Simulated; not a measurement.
Single-point calculation of ZnSe

- system: ZnSe (slab, 8 atoms in the cell)
- method: DFT PBE, scalar-relativistic, plane waves, PAW, no spin polarisation

The structure derives from an entry of the Crystallography Open Database. It belongs to a series of runs on one base structure; here: clean surface. Figures and captions count atoms from 1; the log counts them from 0 in places.

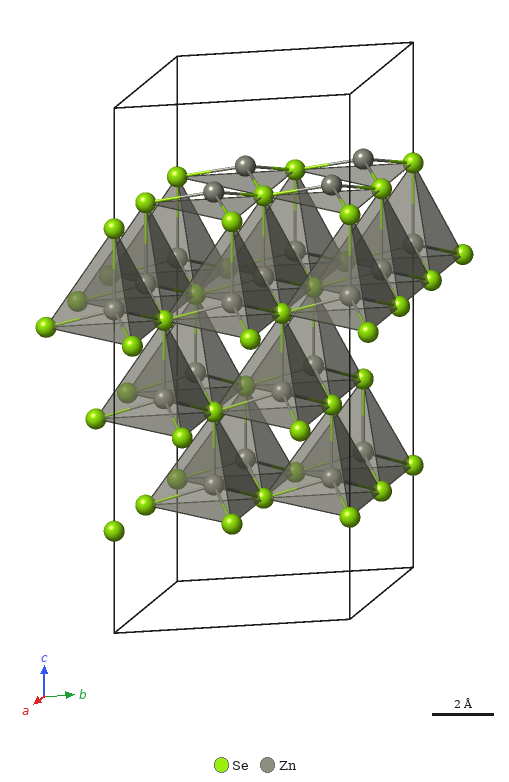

Figure 1. The structure as given in the input (polyhedral view of the 2 × 2 repeat of the cell, with the vacuum cut short, seen slightly off an axis; polyhedra are completed across the faces of the cell).

Summary

```json
{"quantity": "outcome", "value": "converged"}
{"quantity": "electrons treated", "value": "112"}
{"quantity": "free energy", "value": "−35156.4361 eV"}
{"quantity": "work function, top face", "value": "2.33 eV"}
{"quantity": "work function, bottom face", "value": "6.58 eV"}
{"quantity": "Fermi energy", "value": "0.838 eV"}
{"quantity": "gap on the k-point mesh", "value": "none (metallic)"}
{"quantity": "work function (upper face)", "value": "2.33 eV"}
{"quantity": "largest force (length of the vector)", "value": "1.012 eV/Å"}
{"quantity": "hardware", "value": "2 threads of Intel Xeon (Sapphire Rapids), 32 GiB of memory available, shared host"}
{"quantity": "wall time", "value": "41 s (CPU time 80 s)"}
{"quantity": "peak memory", "value": "1.1 GiB"}
```

Notes

Notes on the run: the exchange-correlation potential is rough where the density is thin.

Input file
```yaml
crystal:
  lattice:
    - [4.00759839, 0.0, 0.0]
    - [-2.0037992, 3.47068202, 0.0]
    - [0.0, 0.0, 30.6346185026]
  atoms:
    - { symbol: Se, position: [0.0, 0.0, 0.3264280898] }
    - { symbol: Zn, position: [0.3333333335, 0.6666666661, 0.3531314592] }
    - { symbol: Se, position: [0.3333333335, 0.6666666661, 0.4332415673] }
    - { symbol: Zn, position: [0.6666666674, 0.3333333335, 0.459944946] }
    - { symbol: Se, position: [0.6666666674, 0.3333333335, 0.5460029859] }
    - { symbol: Zn, position: [0.0, 0.0, 0.569519598] }
    - { symbol: Se, position: [0.0, 0.0, 0.6587227761] }
    - { symbol: Zn, position: [0.3333333335, 0.6666666661, 0.6749233441] }
basis:
  ecutwfc: 420.0
  fft_grid_basis: typed
kpoints:
  mp_grid: { grid: [15, 15, 1] }
hamiltonian:
  xc: pbe
  pseudopotentials: { kind: paw }
scf:
  occupations: { method: gaussian, width: 0.05 }
output:
  forces: true
  eigenvalues: true
  band_densities:
    - { e_range: [-2.0, -1.0] }
    - { e_range: [-1.0, -0.5] }
    - { e_range: [-0.5, -0.25] }
    - { e_range: [-0.25, 0.0] }
    - { e_range: [0.0, 0.25] }
    - { e_range: [0.25, 0.5] }
    - { e_range: [0.5, 1.0] }
  band_residual_tolerance: 1.0e-05
  write_potential: true
  elf: true
  write_density: true
  volumetric_format: npy
efield:
  axis: 3
  dipole_correction: true
  ramp_width: 0.04
checkpoint:
  read: start.run
  write: ck
  compress: false
  write_wavefunctions: false
  write_every: 100000
```

Launched with:
```bash
dft run input.yaml --threads 2 --pin off --max-ram 4423MiB --backend cpu --events-out ev --progress --plain --runs-dir out
```

Log
```
Engine: dft, x86_64-unknown-linux-gnu
Pseudopotentials: kind: paw
Pseudopotential: Se, paw, valence charge 16, recommended cutoff 420 eV (normal), Se.paw
Pseudopotential: Zn, paw, valence charge 12, recommended cutoff 420 eV (normal), Zn.paw
Functional definition: PBE
  parameter kappa = 0.804
  parameter beta = 0.06672455060314922
  exchange = pbe_x(kappa = kappa, mu = beta*pi^2/3)
  correlation = pbe_c(beta = beta)
Crystal: 8 atoms, lattice volume = 426.100 Å³
Basis set: ecut = 420 eV, 8383 PW (Γ), exchange–correlation on 54×54×432 points (8 copies of the dense FFT grid, shifted against one another)
Bands: 68, of which v1, the nominal top of the filled ones, is band 56 counted from 1 (55 counted from 0)
Symmetry: 6 space group operations
Space group: P3m1 (ITA 156), of the structure as read, at distance tolerance 7.5e-5 Å
k-points: 27 of 225 (time reversal used)
Non-local potential: Se, projectors of the file, l = 0: 2, l = 1: 2, l = 2: 3, l = 3: 1
Non-local potential: Zn, projectors of the file, l = 0: 2, l = 1: 2, l = 2: 3, l = 3: 1
PAW form: soft (Blöchl's): semilocal exchange-correlation on the pseudo side does not see the compensation charge
PAW one-centre angular grid: Se, 590 points (default); XC on 64 Gauss nodes
PAW one-centre angular grid: Zn, 590 points (default); XC on 64 Gauss nodes
Initial density: read from a saved state, or passed on in memory by an earlier SCF of this step, an earlier step, the calling program or the single point that the run made first
Stability of the state it starts from, as read at its close in the unpolarized treatment: not read negative (Ritz values of 1 − χ₀K, real part plus size of imaginary part, from 1.2 to 1.8, by its mixing steps under the symmetry group of the SCF that read it)
Initial wavefunctions: pseudopotential atomic-orbital guess
Functional: x = pbe(κ = 0.804, μ = 0.2195149727645171), c = pbe(β = 0.06672455060314922)
iter 1 solved again at ethr=1.87e-5 eV; its pass at ethr=3.10e-3 eV (dr2=2.10e-2 eV) is discarded
SCF iter   1: F=—  HF=-35156.436699 eV  |F-HF|=—  |Δ(HF+E_count)|=         —  Δρ=4.44e-4  dr2=3.00e-2  ethr=1.87e-5  p=0.332 e·Å  D=1.41e-1 V/Å  ΔV_dip=-4.33 eV  dr2_dipole=1.94e-2  V_vac-E_F(+/−)=2.28/6.61 eV  ⟨swp⟩=3.6  Hψ=11904  notcnv=0
efield: sawtooth ramp at fractional position 0.9800 (handed on by an earlier solve), width 0.0400; the density the first Hamiltonian is built on has a dipole p = 0.332 e·Å; the dipole correction subtracts the counter field D = 1.41e-1 V/Å, which shifts the + side's vacuum level by -4.33 eV against the − side's; the planar-averaged density in the ramp window peaks in size at 1.1e-5 e/Å³
eigensolver tolerance schedule calibrated: the retry pair's looser diagonalisation under-reported the residual by θ = 0.30 (0.14/decade); ethr = c·dr2/N_el runs at the constant in force after the calibration composes with the one it found (an armed cap, an earlier calibration), c = 5.4e-2
preconditioner: auto → LDOS  [insulator: Δε(μ)=0.107 eV  Ē_g=10.324 eV  σ=0.050 eV  W_gap=0.66  n_scr=86 (ndim 8)  ℏωp=15.3 eV  f_vac=0.552  D(μ)=2.36/eV (n_scr^D=8)  ε∞_Penn≈3.2  β→1.0]
SCF iter   2: F=—  HF=-35156.435960 eV  |F-HF|=—  |Δ(HF+E_count)|=   7.39e-4  Δρ=7.75e-5  dr2=4.39e-4  ethr=1.45e-5  p=0.328 e·Å  D=1.39e-1 V/Å  ΔV_dip=-4.26 eV  dr2_dipole=1.10e-4  V_vac-E_F(+/−)=2.31/6.58 eV  ⟨swp⟩=2.0  Hψ=1985  notcnv=0  defer=3
SCF iter   3: F=—  HF=-35156.435990 eV  |F-HF|=—  |Δ(HF+E_count)|=   3.01e-5  Δρ=6.55e-5  dr2=1.28e-4  ethr=2.12e-7  p=0.327 e·Å  D=1.39e-1 V/Å  ΔV_dip=-4.26 eV  dr2_dipole=3.63e-5  V_vac-E_F(+/−)=2.32/6.58 eV  ⟨swp⟩=2.3  Hψ=3063  notcnv=0  defer=3
SCF iter   4: F=—  HF=-35156.436056 eV  |F-HF|=—  |Δ(HF+E_count)|=   6.52e-5  Δρ=2.43e-5  dr2=1.59e-5  ethr=6.18e-8  p=0.327 e·Å  D=1.39e-1 V/Å  ΔV_dip=-4.26 eV  dr2_dipole=6.24e-6  V_vac-E_F(+/−)=2.32/6.58 eV  ⟨swp⟩=2.2  Hψ=2761  notcnv=0  defer=3
SCF iter   5: F=—  HF=-35156.436094 eV  |F-HF|=—  |Δ(HF+E_count)|=   3.87e-5  Δρ=9.99e-6  dr2=2.20e-6  ethr=7.68e-9  p=0.327 e·Å  D=1.39e-1 V/Å  ΔV_dip=-4.25 eV  dr2_dipole=4.67e-7  V_vac-E_F(+/−)=2.33/6.58 eV  ⟨swp⟩=2.7  Hψ=2695  notcnv=0  defer=3
SCF iter   6: F=—  HF=-35156.436094 eV  |F-HF|=—  |Δ(HF+E_count)|=   4.76e-7  Δρ=1.15e-5  dr2=7.61e-7  ethr=1.06e-9  p=0.327 e·Å  D=1.39e-1 V/Å  ΔV_dip=-4.25 eV  dr2_dipole=2.81e-7  V_vac-E_F(+/−)=2.33/6.58 eV  ⟨swp⟩=2.5  Hψ=3124  notcnv=0  defer=3
SCF iter   7: F=—  HF=-35156.436094 eV  |F-HF|=—  |Δ(HF+E_count)|=   4.43e-8  Δρ=4.61e-6  dr2=1.20e-7  ethr=3.68e-10  p=0.326 e·Å  D=1.39e-1 V/Å  ΔV_dip=-4.25 eV  dr2_dipole=2.97e-9  V_vac-E_F(+/−)=2.33/6.58 eV  ⟨swp⟩=2.0  Hψ=2530  notcnv=0  defer=3
SCF iter   8: F=-35156.436094 eV  HF=-35156.436094 eV  |F-HF|=6.20e-9  |Δ(HF+E_count)|=   2.33e-8  Δρ=1.82e-6  dr2=2.86e-8  ethr=4.83e-11  p=0.326 e·Å  D=1.39e-1 V/Å  ΔV_dip=-4.24 eV  dr2_dipole=3.02e-9  V_vac-E_F(+/−)=2.33/6.58 eV  ⟨swp⟩=21.3  Hψ=15952  notcnv=0
SCF 1 converged in 8 iterations: F = -35156.436094 eV  dr2 = 2.86e-8
  greatest PAW one-centre occupation: 1.000 electrons in one spin orbital (limit 2), on the Se atom at site 2 (counted from 0), in its partial waves of l = 2
```

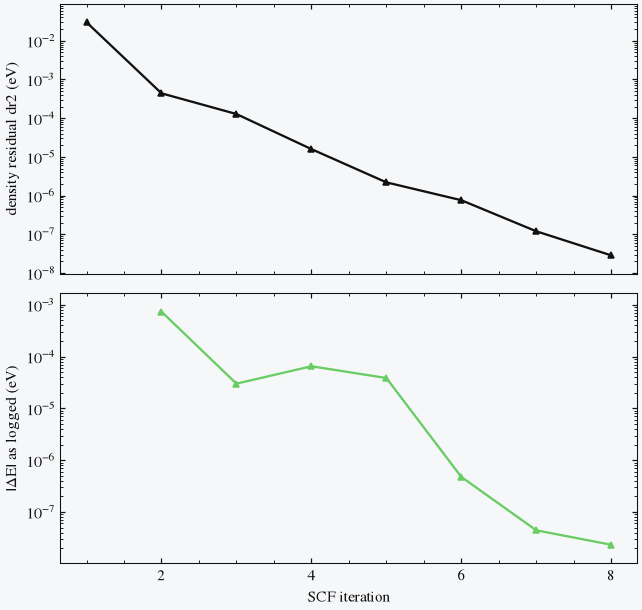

Figure 2. Convergence of the self-consistent field: density residual dr2 and size of the energy change against the SCF iteration. The residual falls at every step.

```
WARN: The input density's exchange-correlation potential varies sharply where the density is thin. Do not read a vacuum level from v_tot or v_xc, or from such a field of the output density. On a cell that repeats whose density bears no net charge and no dipole along the vacuum's axis use v_es (v_loc + v_h of the components); under efield.dipole_correction with no amplitude use v_es + v_field, which holds any external_charges[].barrier, or the levels of the report's work_function block, which leave it out; under a non-zero efield.amplitude the vacuum is tilted and has no level; on a cell that repeats and bears such a dipole with no correction it is tilted too, and efield.dipole_correction with no amplitude gives each side of its ramp a level where efield: is served; in a cell that repeats whose density bears a net charge (total_charge, or a fill off its count) it is curved and has none; of a slab under crystal.periodic whose density bears no net charge use v_es, which has a level on each side, short of where the two are joined; of another it falls or rises all the way out and has none; of a slab beside external_charges read slab_vacuum_level instead, which it has where they leave it neutral. The grid or the basis barely resolves most such structure, and the values can differ between equally converged runs; as a rule a tighter scf.convergence.dr2_threshold does not remove it. Where the density itself ripples (under the LDA too) a higher basis.ecutwfc lessens it. The files hold the spikes' plane waves up to the density's cutoff. Files: v_tot and the like, and their columns of v_z.tsv (output.write_potential); v_xc and the like, and their columns of v_comp_z.tsv (output.write_potential_components); where files of the output density stand in their place, no point of their own thin density is over the threshold below, and this is of outcome.potential() and, of a run that writes arrays (npy), the arrays of these names. Measured: with its Gaussian average of σ = 0.25 Å subtracted twice, the exchange-correlation potential is over 0.1 eV at 9 of the grid points where the equally averaged density (valence and model cores) is under 1e-3 e/Å³, and 0.155 eV at the most among them, at an averaged density of 2.6e-7 e/Å³. See output.write_potential in the manual, Limitations
SCF converged after 8 iterations
Free energy (F): -35156.436094 eV
Harris-Foulkes:  -35156.436094 eV  (|F-HF|=6.20e-9)
Internal energy: -35156.433528 eV  (E = F + TS)
E sigma→0 (E₀):  -35156.434811 eV
Entropy (-TS):   -0.002566 eV (-0.321 meV/atom)
Fermi energy:    0.838258 eV
Dipole field:    D = 0.138608 V/Å  (p = 0.326391 e·Å, saw-weighted, corrected)
Work function:   Φ+ = 2.3341 eV   Φ− = 6.5803 eV
Levels:          The Fermi level and band energies are counted from a zero that moves with the ramp; work functions are not
--- Per-component energies (eV) ---
  E_band       = -2319.312749
  E_kinetic    = 997.408580
  E_local      = -154109.536560  (includes V_loc(G=0)·N_el)
  E_nonlocal   = 72.263379
  E_hartree    = 76014.722555
  E_xc         = -964.326534
  E_vxc        = -598.622218  (∫ρ·V_xc dr)
  E_paw        = -14955.639567  (= ΣΔE_a)
  E_vpaw       = -709.823397  (= ΣTr[D̂ρ^β])
  E_aug_tail   = -0.003729  (compensation charges beyond the density's cutoff)
  E_efield     = 0.022620  (sawtooth field / dipole correction)
  E_vefield    = -0.466676  (∫n·V_field dr)
  E_ewald      = 57788.655729
  E_smearing   = -0.002566  (= −TS)
  E_closure    = 0.000000  (closes the sum)
  Σ components = -35156.436094   (vs F -35156.436094, Δ=0.00e0)
--- Forces (eV/Å), atoms counted from 1 ---
  atom   1  Se    -0.00000000     0.00000000    -0.02344059
  atom   2  Zn     0.00000000    -0.00000000    -0.68145084
  atom   3  Se     0.00000000     0.00000000     1.01210828
  atom   4  Zn     0.00000000    -0.00000000    -0.31007826
  atom   5  Se    -0.00000000     0.00000000    -0.00338038
  atom   6  Zn     0.00000000    -0.00000000     0.01751280
  atom   7  Se    -0.00000000     0.00000000    -0.01294442
  atom   8  Zn     0.00000000    -0.00000000     0.00167298
  max |Σ_I F_I| component: 4.43e-7 eV/Å
--- Band table (eV; the first three rows and the last of 27) ---
  k-point 0: bands = ["-48.7107", "-48.7107", "-48.6747", "-48.6747", "-48.6679", "-47.7816", "-47.7816", "-47.7574", "-47.7574", "-47.7528", "-46.6434", "-46.6434", "-46.6334", "-46.6321", "-46.6321", "-45.4242", "-45.4242", "-45.3400", "-45.3400", "-45.3131", "-14.8434", "-13.7686", "-12.6325", "-11.1195", "-8.5618", "-8.5618", "-8.1735", "-8.1321", "-8.1321", "-7.5790", "-7.5790", "-7.3739", "-7.2454", "-7.2454", "-6.3874", "-6.3874", "-6.3127", "-6.1008", "-6.1008", "-5.4913", "-5.3132", "-5.3132", "-5.1177", "-5.0431", "-5.0431", "-3.8610", "-2.4188", "-2.3577", "-2.3577", "-1.3692", "-1.3692", "-0.4550", "-0.2181", "-0.2181", "0.2676", "1.1434", "1.1434", "1.2012", "2.1010", "2.5063", "3.3739", "3.7513", "4.3858", "4.3858", "4.5102", "4.9652", "5.2318", "5.2318"]
  k-point 1: bands = ["-48.7107", "-48.7107", "-48.6747", "-48.6747", "-48.6679", "-47.7816", "-47.7816", "-47.7574", "-47.7574", "-47.7528", "-46.6434", "-46.6434", "-46.6333", "-46.6321", "-46.6321", "-45.4242", "-45.4242", "-45.3400", "-45.3400", "-45.3131", "-14.8200", "-13.7467", "-12.6112", "-11.0982", "-8.5617", "-8.5530", "-8.1783", "-8.1323", "-8.1274", "-7.5779", "-7.5725", "-7.3710", "-7.2471", "-7.2452", "-6.3865", "-6.3820", "-6.3075", "-6.1040", "-6.1004", "-5.4683", "-5.3115", "-5.3080", "-5.1061", "-5.0443", "-5.0427", "-3.8523", "-2.7760", "-2.4319", "-2.3428", "-1.6741", "-1.4327", "-0.6511", "-0.2782", "-0.0976", "0.4089", "0.8383", "1.0855", "1.4377", "2.1898", "2.7525", "3.4147", "4.0204", "4.2521", "4.5335", "4.5375", "4.8929", "5.1982", "5.3540"]
  k-point 2: bands = ["-48.7107", "-48.7106", "-48.6747", "-48.6747", "-48.6679", "-47.7816", "-47.7816", "-47.7574", "-47.7574", "-47.7528", "-46.6434", "-46.6434", "-46.6333", "-46.6321", "-46.6321", "-45.4242", "-45.4242", "-45.3401", "-45.3400", "-45.3131", "-14.7526", "-13.6835", "-12.5499", "-11.0369", "-8.5590", "-8.5278", "-8.1901", "-8.1326", "-8.1156", "-7.5731", "-7.5541", "-7.3633", "-7.2507", "-7.2446", "-6.3822", "-6.3668", "-6.2931", "-6.1119", "-6.0990", "-5.4114", "-5.3026", "-5.2933", "-5.0804", "-5.0412", "-5.0393", "-3.9023", "-3.3896", "-2.6302", "-2.5515", "-2.1033", "-1.6040", "-1.2530", "-0.4404", "0.0294", "0.3560", "0.6654", "0.9283", "1.9014", "2.4158", "3.2000", "3.5042", "4.0833", "4.4468", "4.6193", "4.7732", "4.9467", "5.2650", "5.6858"]
  k-point 26: bands = ["-48.7106", "-48.7106", "-48.6747", "-48.6747", "-48.6677", "-47.7815", "-47.7815", "-47.7574", "-47.7574", "-47.7526", "-46.6433", "-46.6433", "-46.6332", "-46.6321", "-46.6321", "-45.4241", "-45.4241", "-45.3401", "-45.3401", "-45.3129", "-14.1479", "-13.1242", "-12.0082", "-10.4980", "-8.3254", "-8.3220", "-8.2282", "-8.1606", "-7.8654", "-7.4612", "-7.3425", "-7.3205", "-7.2576", "-7.0269", "-6.5203", "-6.3276", "-6.1933", "-6.1689", "-6.0989", "-5.9350", "-5.6750", "-5.2719", "-5.1522", "-5.1447", "-5.1023", "-5.0372", "-4.7970", "-4.4929", "-3.9885", "-3.4047", "-3.1966", "-2.6349", "-2.3742", "-1.3651", "-1.1395", "0.4969", "1.2764", "2.8833", "3.5653", "4.1852", "4.5636", "5.2287", "5.4133", "5.9855", "6.2017", "6.4546", "6.8603", "6.9757"]
--- Band densities, each state counted as filled ---
  window                                       electrons  max residual (eV)  cut levels
  e_range: [-2, -1]                             2.177778             3.2e-9           0
  e_range: [-1, -0.5]                           0.808889             2.7e-9           0
  e_range: [-0.5, -0.25]                        2.204444             3.4e-9           0
  e_range: [-0.25, 0]                           0.320000             3.0e-9           0
  e_range: [0, 0.25]                            1.066667             4.9e-6           0
  e_range: [0.25, 0.5]                          0.951111             3.3e-6           0
  e_range: [0.5, 1]                             0.266667             2.9e-6           0
```

File band_densities.tsv
```
# window	n_electrons	max_residual_ev	n_cut_levels
# fermi_ev = 0.838258
# range_zeros_ev = 0.838258
# range_zeros_ev: from where a range's energies are measured, in spin up and in spin down where the run solves two channels
e_range_-2_-1	2.177778	3.163e-9	0
e_range_-1_-0.5	0.808889	2.680e-9	0
e_range_-0.5_-0.25	2.204444	3.401e-9	0
e_range_-0.25_0	0.320000	2.958e-9	0
e_range_0_0.25	1.066667	4.906e-6	0
e_range_0.25_0.5	0.951111	3.297e-6	0
e_range_0.5_1	0.266667	2.863e-6	0
```

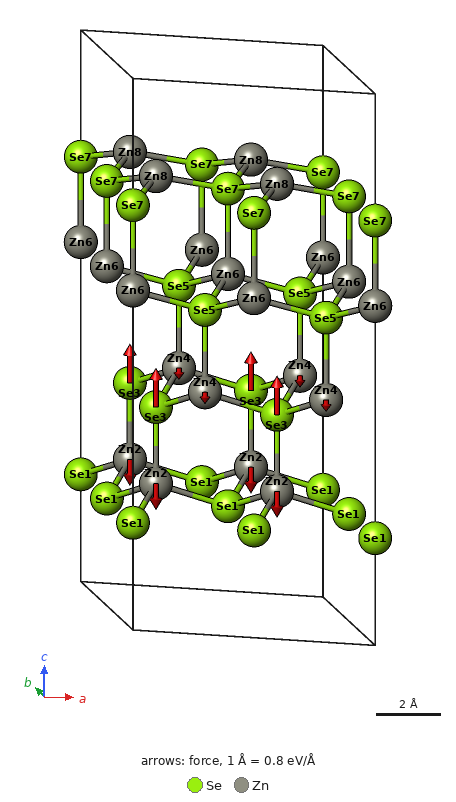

Figure 3. Forces on the atoms as red arrows (ball-and-stick view of the 2 × 2 repeat of the cell, with the vacuum cut short, seen slightly off an axis; atoms are numbered from 1 in the order of the input); the smallest are left out. The largest act on Se3 (1.01 eV/Å); Zn2 (0.68 eV/Å); Zn4 (0.31 eV/Å). The geometry is not a stationary point of this energy.

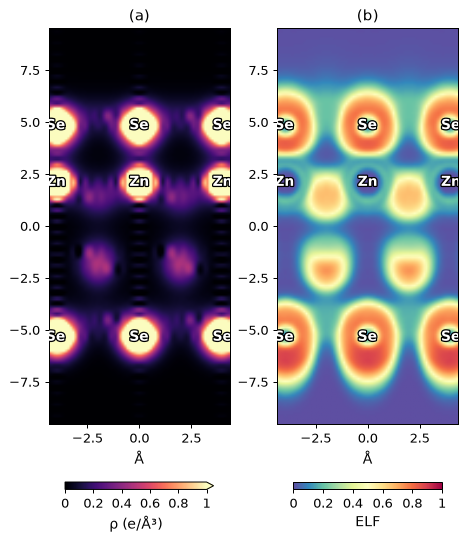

Figure 4. (a) valence pseudo-density; (b) ELF on the (100) plane of the calculation cell, a cut from vacuum to vacuum. Atoms in the plane: Se and Zn. Zn–Se (2.73 Å): the density is about 0.34 e/Å³ at the midpoint, with its minimum of 0.15 e/Å³ about 1.2 Å from Zn; the ELF peaks at about 0.85 in the valence shell of Se, 0.8 Å from its nucleus, and drops to about 0.15 between the two atoms (no shared pair; the contact is polar). The density dies away to nearly zero in the vacuum. Core electrons are frozen (PAW), so the fields are smoothed inside the atomic spheres.

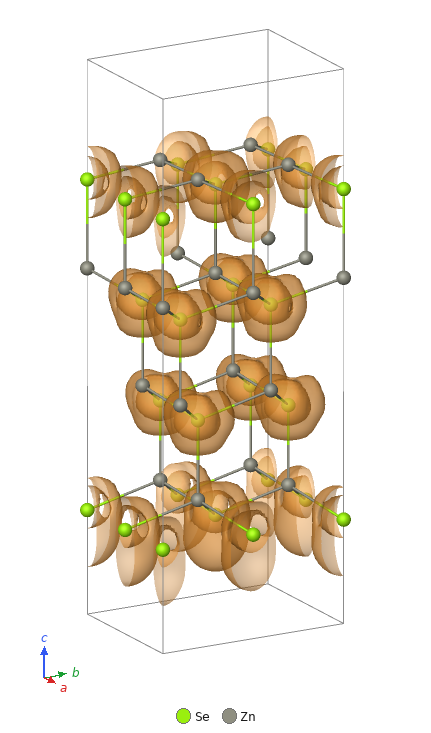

Figure 5. Isosurface of the electron localisation function at 0.75 (orange), seen slightly off an axis. Only the valence region is drawn (cores and ρ < 0.01 e/Å³ removed). Sticks mark near contacts. Counts are for one cell; the picture repeats the cell along the surface. Along the contacts the grid gives the following. Zn–Se (2.37 Å): the ELF is about 0.60 at the midpoint; no shared pair; the contact is polar. Zn–Se (2.42 Å): the ELF is about 0.60 at the midpoint (no shared pair; the contact is polar).
